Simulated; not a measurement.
# ScAl (Pm-3m): vibrational entropy S against temperature, fitted and tested on a withheld row

System: ScAl (Pm-3m), 1 Sc and 1 Al in the cell. Cell as run: a = 3.344, b = 3.344, c = 3.344 Å, angles 90.0, 90.0, 90.0°, 2 atoms. From the study “Lattice dynamics of ScAl (Pm-3m)”.

Method: DFT PBEsol, scalar-relativistic, plane waves, PAW; PAW set soft_1. Settings shared by all rows: cutoff 420 eV, 12×12×12 k-mesh, 4×4×4 q-mesh, Methfessel-Paxton occupations, smearing width 0.2 eV, PAW set soft 1. These are harmonic frequencies at zero temperature: anharmonic shifts, linewidths and thermal expansion are left out.

Harmonic thermodynamic functions per atom, from the density of states. Interpolated from a 4×4×4 q mesh.

Computed values, one withheld:

| temperature (K) | vibrational entropy S (J/mol-atom/K) |
| --- | --- |
| 0 | 0.00 |
| 50 | 1.70 |
| 100 | 7.10 |
| 200 | 18.48 |
| 300 | 27.16 |
| 400 | 33.80 |
| 500 | 39.11 |
| 600 | ? |
| 700 | 47.28 |
| 800 | 50.56 |
| 900 | 53.46 |
| 1000 | 56.06 |

**Question.** Fit the rows given and predict the vibrational entropy S at temperature = 600 K.

**Law.** At high temperature the harmonic entropy is S = 3R [ln(T/θ₀) + 1] + b/T², with kθ₀ the geometric mean of ħω, so S − 3R ln T is a straight line in 1/T² (3R = 24.943 J/(mol K), T in K). Only rows from 300 K up are used. In symbols, S − 3R ln T = c0 + c1 (10⁴/T²), with vibrational entropy S in J/mol-atom/K.

**Fit.** Least squares on 7 rows: the means are 0.0388556 for 10⁴/T² and -115.918 for S − 3R ln T; the sums about the means are Sxx = 0.00819644 and Sxy = 0.0917722. So c1 = Sxy/Sxx = 11.1966 and c0 = -115.918 − c1 × 0.0388556 = -116.353.

| temperature (K) | 10⁴/T² | S − 3R ln T | computed | fit | computed − fit |
| --- | --- | --- | --- | --- | --- |
| 300 | 0.11111 | -115.1117 | 27.16 | 27.163 | -0.003 |
| 400 | 0.0625 | -115.6475 | 33.80 | 33.794 | 0.006 |
| 500 | 0.04 | -115.9035 | 39.11 | 39.108 | 0.002 |
| 700 | 0.020408 | -116.1262 | 47.28 | 47.282 | -0.002 |
| 800 | 0.015625 | -116.1769 | 50.56 | 50.559 | 0.001 |
| 900 | 0.012346 | -116.2149 | 53.46 | 53.460 | 0.000 |
| 1000 | 0.01 | -116.2429 | 56.06 | 56.062 | -0.002 |

The intercept is 3R (1 − ln θ₀), so θ₀ = exp(1 − c0/3R) = 288 K, or 201 cm⁻¹.

**Prediction.** At temperature = 600 K, 10⁴/T² = 0.027778, the fit gives S − 3R ln T = -116.0420, so the law predicts 43.519 J/mol-atom/K. The computed value is 43.52 J/mol-atom/K, within one unit of its last digit of the prediction. The row lies between fitted rows, so this is an interpolation.

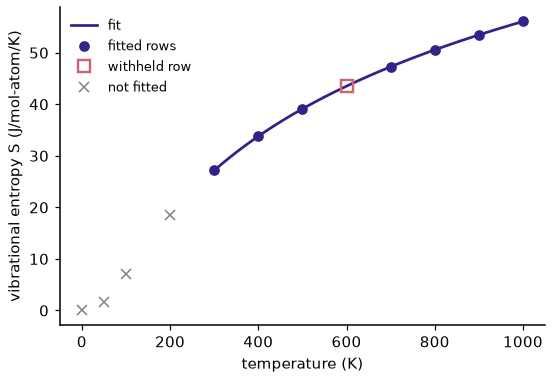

The rows, the fitted law and the withheld row.

Run time: 2.4 min on 4 threads of Arm Neoverse V2, shared host (DFPT phonons, PBEsol, ScAl, 2 atoms, k-mesh 12×12×12, cutoff 420 eV, q-mesh 4×4×4).

[Hosts, paths, dates, database ids (printed as entryN), source tags and the programs' standing remarks are cut or masked in the printed files.]
